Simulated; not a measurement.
# TaAgO₃: single-point calculation

- system: TaAgO₃ (Pm-3m, 5 atoms in the cell)
- method: DFT LDA, scalar-relativistic, plane waves, PAW, no spin polarisation

The structure derives from a Materials Project entry.

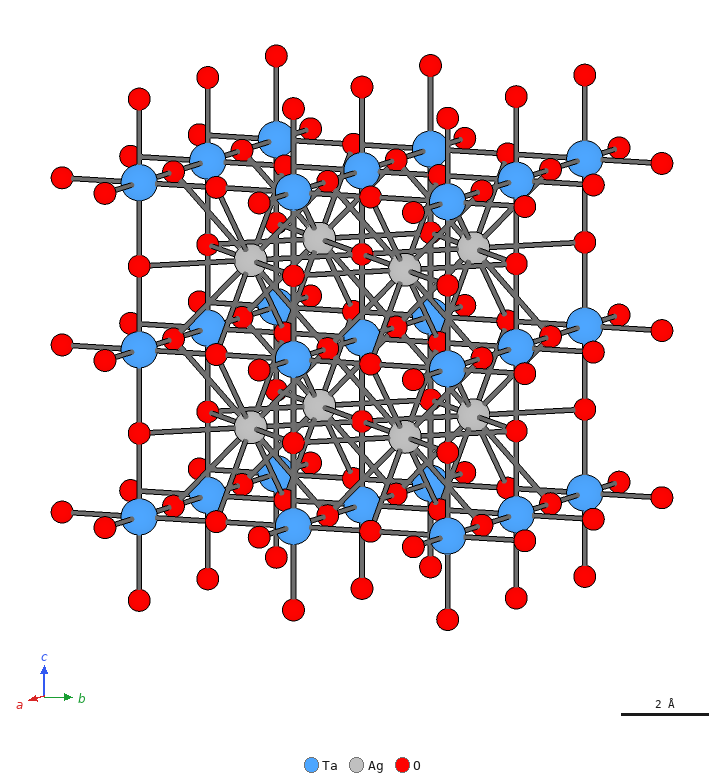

Figure 1. The input geometry (ball-and-stick view of the cell of the calculation, repeated 2 × 2 × 2, seen slightly off an axis; bonded neighbours outside the cell are drawn too).

**Input file**
```yaml
crystal:
  lattice:
    - [3.9191983869, 0.0, 0.0]
    - [0.0, 3.9191983869, 0.0]
    - [0.0, 0.0, 3.9191983869]
  atoms:
    - { symbol: Ta, position: [0.0, 0.0, 0.0] }
    - { symbol: Ag, position: [0.5, 0.5, 0.5] }
    - { symbol: O, position: [0.0, 0.0, 0.5] }
    - { symbol: O, position: [0.0, 0.5, 0.0] }
    - { symbol: O, position: [0.5, 0.0, 0.0] }
basis:
  ecutwfc: 520.0
kpoints:
  mp_grid: { grid: [8, 8, 8] }
hamiltonian:
  xc: lda
  pseudopotentials: { kind: paw }
scf:
  occupations: { method: gaussian, width: 0.05 }
output:
  forces: true
  stress: true
  eigenvalues: true
  write_density: true
  write_potential: true
  elf: true
  volumetric_format: npy
```

Hardware: 1 thread of Arm Neoverse N1, 98 GiB of memory available, shared host.

Launch command:
```bash
dft run input.yaml --threads 1 --pin off --max-ram 2048MiB --backend cpu --events-out ev --progress --plain --runs-dir out
```

**Log**
```
Engine: dft, aarch64-unknown-linux-gnu
Pseudopotentials: kind: paw
Pseudopotential: Ta, paw, valence charge 13, recommended cutoff 420 eV (normal), Ta.paw
Pseudopotential: Ag, paw, valence charge 19, recommended cutoff 420 eV (normal), Ag.paw
Pseudopotential: O, paw, valence charge 6, recommended cutoff 420 eV (normal), O.paw
Functional definition: SPW92
  exchange = slater_x
  correlation = pw_c
Crystal: 5 atoms, lattice volume = 60.199 Å³
Basis set: ecut = 520 eV, 1647 PW (Γ)
Bands: 30, of which v1, the nominal top of the filled ones, is band 25 counted from 1 (24 counted from 0)
Symmetry: 48 space group operations
Space group: Pm-3m (ITA 221), of the structure as read, at distance tolerance 3.9e-5 Å
k-points: 35 of 512
Non-local potential: Ta, projectors of the file, l = 0: 3, l = 1: 2, l = 2: 2, l = 3: 1
Non-local potential: Ag, projectors of the file, l = 0: 3, l = 1: 2, l = 2: 2, l = 3: 1
Non-local potential: O, projectors of the file, l = 0: 2, l = 1: 2, l = 2: 1
PAW form: soft (Blöchl's): semilocal exchange-correlation on the pseudo side does not see the compensation charge
PAW frozen core: Ta, regenerated for the run's functional, and the local potential with it (the file was generated under x = pbe(κ = 0.804, μ = 0.2195149727645171), c = pbe(β = 0.06672455060314922))
PAW frozen core: Ag, regenerated for the run's functional, and the local potential with it (the file was generated under x = pbe(κ = 0.804, μ = 0.2195149727645171), c = pbe(β = 0.06672455060314922))
PAW frozen core: O, regenerated for the run's functional, and the local potential with it (the file was generated under x = pbe(κ = 0.804, μ = 0.2195149727645171), c = pbe(β = 0.06672455060314922))
PAW one-centre angular grid: Ta, 590 points (default); XC on 64 Gauss nodes
PAW one-centre angular grid: Ag, 590 points (default); XC on 64 Gauss nodes
PAW one-centre angular grid: O, 110 points (default); XC on 64 Gauss nodes
Initial density: superposition of atomic densities (neutral atoms: chi_scale 0, normalization atom), corrected by the library's trained network
Initial wavefunctions: pseudopotential atomic-orbital guess
Functional: x = slater, c = lda
SCF iter   1: F=—  HF=-18808.872218 eV  |F-HF|=—  |Δ(HF+E_count)|=         —  Δρ=2.03e-2  dr2=2.35e-1  ethr=1.77e-3  ⟨swp⟩=6.0  Hψ=4104  notcnv=0
preconditioner: auto → Resta (q_TF=auto, 2.645 Å⁻¹)  ε∞=8.7  [insulator: Δε(μ)=1.393 eV  Ē_g=10.067 eV  σ=0.050 eV  W_gap=1.00  n_scr=18 (ndim 8)  ℏωp=27.9 eV  f_vac=0.002  D(μ)=0.00/eV (n_scr^D=0)  ε∞_Penn≈8.7]
SCF iter   2: F=—  HF=-18808.817199 eV  |F-HF|=—  |Δ(HF+E_count)|=   5.50e-2  Δρ=5.42e-3  dr2=7.16e-3  ethr=4.69e-4  ⟨swp⟩=2.3  Hψ=1878  notcnv=0  defer=35
SCF iter   3: F=—  HF=-18808.815138 eV  |F-HF|=—  |Δ(HF+E_count)|=   2.06e-3  Δρ=2.56e-3  dr2=2.08e-3  ethr=1.43e-5  ⟨swp⟩=2.0  Hψ=1636  notcnv=0  defer=35
SCF iter   4: F=—  HF=-18808.814672 eV  |F-HF|=—  |Δ(HF+E_count)|=   4.66e-4  Δρ=1.29e-3  dr2=6.90e-4  ethr=4.15e-6  ⟨swp⟩=1.0  Hψ=1015  notcnv=0  defer=35
SCF iter   5: F=—  HF=-18808.814464 eV  |F-HF|=—  |Δ(HF+E_count)|=   2.08e-4  Δρ=2.93e-4  dr2=3.81e-5  ethr=1.38e-6  ⟨swp⟩=2.0  Hψ=1258  notcnv=0  defer=35
SCF iter   6: F=—  HF=-18808.814460 eV  |F-HF|=—  |Δ(HF+E_count)|=   4.35e-6  Δρ=3.87e-5  dr2=8.98e-7  ethr=7.62e-8  ⟨swp⟩=2.0  Hψ=1370  notcnv=0  defer=35
SCF iter   7: F=-18808.814460 eV  HF=-18808.814460 eV  |F-HF|=1.86e-9  |Δ(HF+E_count)|=   1.84e-8  Δρ=6.82e-6  dr2=3.06e-8  ethr=2.00e-10  ⟨swp⟩=13.7  Hψ=7807  notcnv=0
SCF 1 converged in 7 iterations: F = -18808.814460 eV  dr2 = 3.06e-8
  greatest PAW one-centre occupation: 1.002 electrons in one spin orbital (limit 2), on the Ag atom at site 1 (counted from 0), in its partial waves of l = 0
```

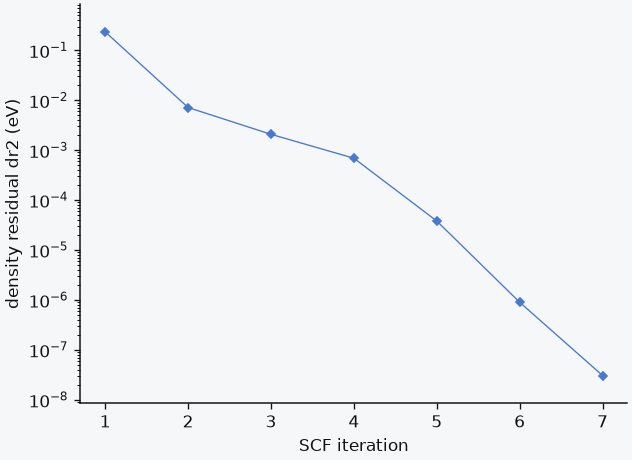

Figure 2. Convergence of the self-consistent field: density residual dr2 against the SCF iteration. The residual falls at every step.

```
SCF converged after 7 iterations
Free energy (F): -18808.814460 eV
Harris-Foulkes:  -18808.814460 eV  (|F-HF|=1.86e-9)
Internal energy: -18808.814460 eV  (E = F + TS)
E sigma→0 (E₀):  -18808.814460 eV
Fermi energy:    11.968690 eV
--- Per-component energies (eV) ---
  E_band       = -445.553345
  E_kinetic    = 1415.325405
  E_local      = -4057.138679  (includes V_loc(G=0)·N_el)
  E_nonlocal   = 262.402472
  E_hartree    = 1648.208851
  E_xc         = -614.380166
  E_vxc        = -713.580325  (∫ρ·V_xc dr)
  E_paw        = -12365.701980  (= ΣΔE_a)
  E_vpaw       = -648.987554  (= ΣTr[D̂ρ^β])
  E_aug_tail   = 0.002270  (compensation charges beyond the density's cutoff)
  E_ewald      = -5098.807107
  E_core_change = 1.274475  (= ΣΔE_core)
  E_smearing   = -0.000000  (= −TS)
  E_closure    = 0.000000  (closes the sum)
  Σ components = -18808.814460   (vs F -18808.814460, Δ=0.00e0)
--- Forces (eV/Å), atoms counted from 1 ---
  atom   1  Ta    -0.00000000     0.00000000     0.00000000
  atom   2  Ag     0.00000000    -0.00000000    -0.00000000
  atom   3  O      0.00000000    -0.00000000    -0.00000000
  atom   4  O      0.00000000     0.00000000    -0.00000000
  atom   5  O     -0.00000000    -0.00000000    -0.00000000
  max |Σ_I F_I| component: 1.13e-28 eV/Å
--- Stress (GPa, compression-positive) ---
        0.000334       0.000000      -0.000000
        0.000000       0.000334       0.000000
        0.000000       0.000000       0.000334
  P = ⅓ Tr σ = 0.0003 GPa (0.003 kbar)
--- Band table (eV; the first three rows and the last of 35) ---
  k-point 0: bands = ["-77.6722", "-56.3517", "-41.2764", "-41.2764", "-41.2764", "-22.9600", "-22.9600", "-22.9600", "-6.8158", "-5.9159", "-5.9159", "7.9544", "7.9544", "7.9544", "9.4102", "9.4102", "9.5002", "9.5002", "9.5002", "9.6486", "9.6486", "9.6486", "10.0640", "10.0640", "10.0640", "12.7560", "13.3999", "13.3999", "13.3999", "18.2418"]
  k-point 1: bands = ["-77.6722", "-56.3517", "-41.2767", "-41.2764", "-41.2764", "-22.9765", "-22.9593", "-22.9593", "-6.7365", "-5.9109", "-5.8146", "7.6331", "7.8969", "7.8969", "8.9514", "8.9998", "8.9998", "9.3929", "9.4623", "9.5196", "9.9277", "9.9277", "10.1005", "10.1264", "10.1264", "13.1746", "13.3717", "13.8437", "13.8437", "18.2467"]
  k-point 2: bands = ["-77.6722", "-56.3515", "-41.2772", "-41.2764", "-41.2764", "-23.0160", "-22.9576", "-22.9576", "-6.5900", "-5.8988", "-5.4931", "6.7074", "7.7758", "7.7758", "8.3514", "8.4296", "8.4296", "8.4749", "9.5674", "9.5856", "9.7879", "9.7879", "10.5594", "10.5758", "10.5758", "13.3024", "14.1200", "14.8093", "14.8093", "18.2579"]
  k-point 34: bands = ["-77.6721", "-56.3503", "-41.2777", "-41.2777", "-41.2777", "-23.0600", "-23.0600", "-23.0600", "-4.7691", "-4.7691", "-4.7691", "5.1542", "5.1709", "5.1709", "5.7320", "5.7320", "5.7320", "9.6317", "9.6317", "9.6317", "9.8737", "9.8737", "10.7848", "10.7848", "10.7848", "14.3838", "17.6455", "17.6455", "17.6455", "21.5211"]
```

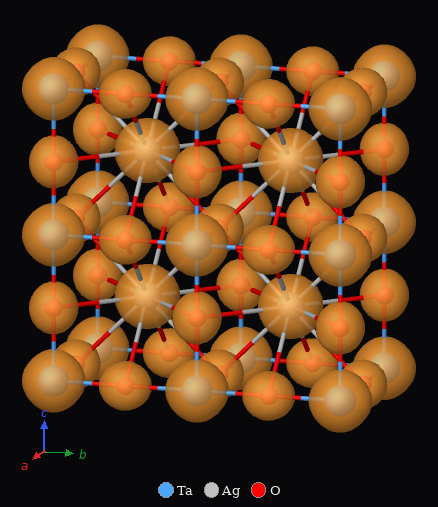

Figure 3. Isosurface of the valence charge density (pseudo) at 1.5 e/Å³ (orange), seen slightly off an axis. Sticks mark near contacts. The outline is the cell set on symmetry axes. At this value the density breaks into separate islands; it holds about 65 % of the electrons treated as valence (semicore included). It is pinched off along the Ta–O (1.96 Å) and Ag–O (2.77 Å) contacts. On the grid the lowest density along these lines, outside the cores, is 0.91 e/Å³ (Ta–O, 1.96 Å) and 0.15 e/Å³ (Ag–O, 2.77 Å). In a PAW calculation such maps are meaningful between the atoms, not at the nuclei.

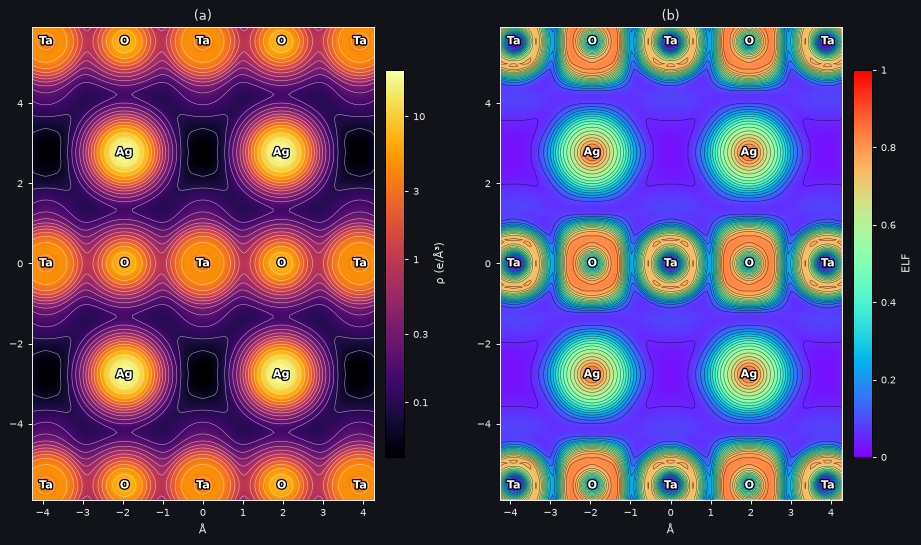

Figure 4. (a) valence pseudo-density; (b) ELF on the (101) plane of the conventional cell. Atoms in the plane: Ta, Ag and O. Ta–O (1.96 Å): the density is about 0.96 e/Å³ at the midpoint; the ELF peaks at about 0.85 in the valence shell of O, 0.6 Å from its nucleus, and drops to about 0.20 between the two atoms. Away from the nuclei the density in this plane falls to 0.04 e/Å³ at its lowest. The strong features right at Ta and Ag lie inside the PAW spheres (semicore, d or f shells) and say nothing about bonding.

**Results in brief**

```tsv
quantity	value
outcome	converged
space group (tolerance 0.01 Å)	Pm-3m (221)
electrons treated	50
free energy	−18808.8145 eV
Fermi energy	11.969 eV
gap on the k-point mesh	1.58 eV
pressure	0.00 GPa
largest force (length of the vector)	under 0.001 eV/Å
wall time	11 s
peak memory	0.36 GiB
```

**Remarks**

Spin–orbit coupling is left out, which matters for Ta.
